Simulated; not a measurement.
# ENDOR lines computed for a Cl vacancy holding one electron in LiCl

These are the nuclear frequencies |ν ± A/2| of a Cl vacancy holding one electron in LiCl at 339 mT, with hyperfine couplings A from density-functional theory. Each nucleus has the field along its three principal axes in turn. A dotted line marks the bare Larmor frequency where the scale includes it. Quadrupole splittings are left out. Not all nuclei near the centre are drawn. The functional is PBE. Atoms that lie as near to a neighbouring centre as to this one are left out, among them all Cl atoms, whose nuclei therefore don't show.

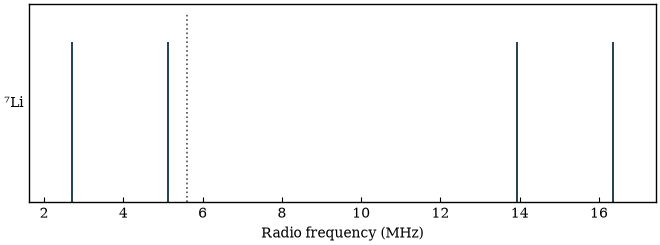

For ⁷Li the nuclear Larmor frequency at this field is 5.61 MHz. The largest principal coupling among those drawn, 21.5 MHz, gives lines at 5.12 and 16.34 MHz, which lie on both sides of half the coupling and differ by twice the Larmor frequency.

Wall times in the study that this comes from, which may hold more runs than are used here (Li8Cl7, 15 atoms, k-mesh 2×2×2), on shared hosts:

| program | run | level | cutoff | hardware | runs | wall time |
| --- | --- | --- | --- | --- | --- | --- |
| unnamed code | relaxation of atoms and fields at the nuclei | PBE, spin-polarised | 420 eV | 4 threads of Intel Xeon Platinum 8488C (Sapphire Rapids) | 1 | 3.9 s |
| unnamed code | SCF and fields at the nuclei | PBE, spin-polarised | 420 eV | 4 threads of Intel Xeon Platinum 8488C (Sapphire Rapids) | 1 | 2.4 s |
| unnamed code | SCF and fields at the nuclei | r2SCAN, spin-polarised | 500 eV | 4 threads of Intel Xeon Platinum 8488C (Sapphire Rapids) | 2 | 6.9 s each |
